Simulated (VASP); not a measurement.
## BaZnTeSe: pressure against volume scale, fitted and tested on a withheld row

System: BaZnTeSe, 1 Ba, 1 Te, 1 Se and 1 Zn in the cell, space group P3m1. It takes the structure of a Materials Project entry for ZnCdTeSe (space group 8 there), with some of its atoms replaced by other elements, volume scaled by an estimate. From the study “BaZnTeSe with PBEsol: from relaxation to properties”.

Method: PBEsol; plane waves and PAW (Ba_sv, Te, Se, Zn); invented cell (VASP 6.6.1). Settings shared by all rows: PAW release PBE 64, 6×6×3 k-mesh, ENCUT 400 eV, ISMEAR 0, SIGMA 0.05 eV. The other levels ran on the cell relaxed with PBEsol, and without spin-orbit coupling unless named. Spin-orbit coupling is left out, and with elements this heavy it would split and shift bands near the edges, and it can change the kind of a small gap. All values are for a static lattice at zero temperature.

The table, with one value held back:

```
volume scale  pressure (GPa)
        0.94           2.465
        0.96               ?
        0.98           0.740
           1          -0.003
        1.02          -0.674
        1.04          -1.276
        1.06          -1.816
```

Choose a law, fit it, and give the withheld pressure (volume scale = 0.96).

**Law.** The bulk modulus is B = −dP/d ln V, and it changes with volume, so the pressure is fitted as a parabola in u = ln(V/1). In symbols, P = c0 + c1 u + c2 u², with pressure in GPa.

**Fit.** Least squares on 6 rows gives c0 = -0.0029704, c1 = -35.357 and c2 = 73.0871.

```
volume scale          u  computed      fit  computed − fit
        0.94  -0.061875     2.465   2.4646          0.0004
        0.98  -0.020203     0.740   0.7412         -0.0012
           1          0    -0.003  -0.0030          0.0000
        1.02   0.019803    -0.674  -0.6745          0.0005
        1.04   0.039221    -1.276  -1.2773          0.0013
        1.06   0.058269    -1.816  -1.8150         -0.0010
```

At V = 1, where u = 0, the slope gives B = −dP/d ln V = 35.4 GPa. The fit crosses zero pressure at u = -8.4e-5, V = 0.9999.

Shape and fractional positions are held, so this modulus can lie above that of a cell free to relax.

**Prediction.** At volume scale = 0.96, u = -0.040822, so the law predicts 1.5622 GPa. The computed value is 1.555 GPa, 0.0072 below the prediction (0.5 % of it). The row lies between fitted rows, so this is an interpolation. The miss is 8.5 times the rms residual of the fit, 0.0008.

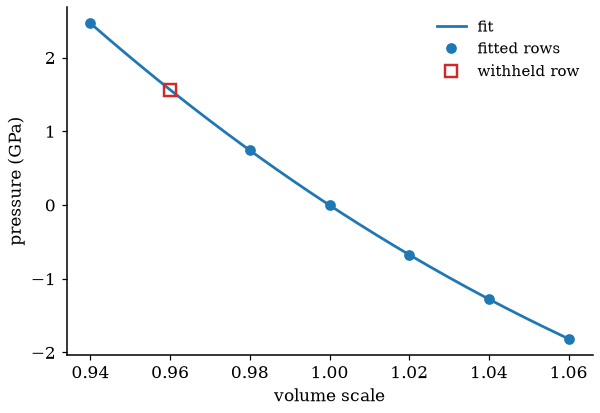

The rows, the fitted law and the withheld row.

Measured cost of this study's runs, whether or not they are used above (VASP, SCF, PBEsol, BaZnTeSe, 4 atoms, k-mesh 6×6×3, cutoff 400 eV): 6 runs, 19 to 23 s each, on 2 MPI ranks of Intel Xeon Platinum 8259CL at 2.50GHz (Skylake/Cascade Lake), shared host.

[Lines on the potential files, build, host, timing and source positions are cut from VASP's logs without a mark.]

[Logs are printed without paths, hosts, clocks, repeated set-up lines and the standing remarks that a program may print on its own settings, such as how far it seeks lower states.]

[Hosts, paths, dates, database ids (printed as entryN), source tags and the programs' standing remarks are cut or masked in the printed files.]

[A measured line is paired with the nearest computed mode of its activity, which favours agreement.]

[In band tables of VASP the shares of atoms and orbitals are scaled to a sum of 1 inside the atoms' spheres.]
